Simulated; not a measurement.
# PtSeS: crystal structure

PtSeS in the trigonal space group P3m1, a = 3.652 Å and c = 4.628 Å. Cell and atoms were relaxed with LDA.

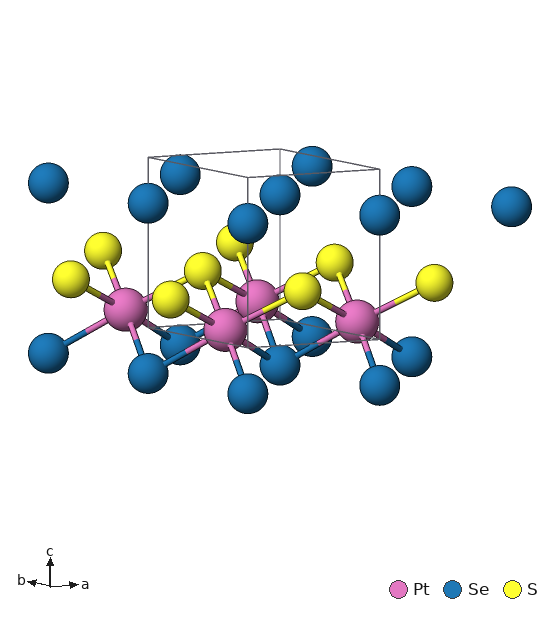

The frame is the conventional cell. Atoms beyond the cell are drawn where they complete the neighbours of those inside.

Around each Pt lie three Se and three S, at the corners of a distorted octahedron, 2.41–2.47 Å away. Each Se is bound to three Pt. Each S is bound to three Pt. The bonds drawn link the atoms into layers; none run from one layer to the next.

With 1 formula unit in a cell of 53.5 Å³ the density is 9.51 g/cm³. Whether PtSeS takes this structure at room conditions isn't tested here.

Cost of the run (cell relaxation, LDA, PtSeS, 3 atoms, k-mesh 15×15×10, cutoff 420 eV): 45 s of wall time on 4 threads of Arm Neoverse V1, shared host.
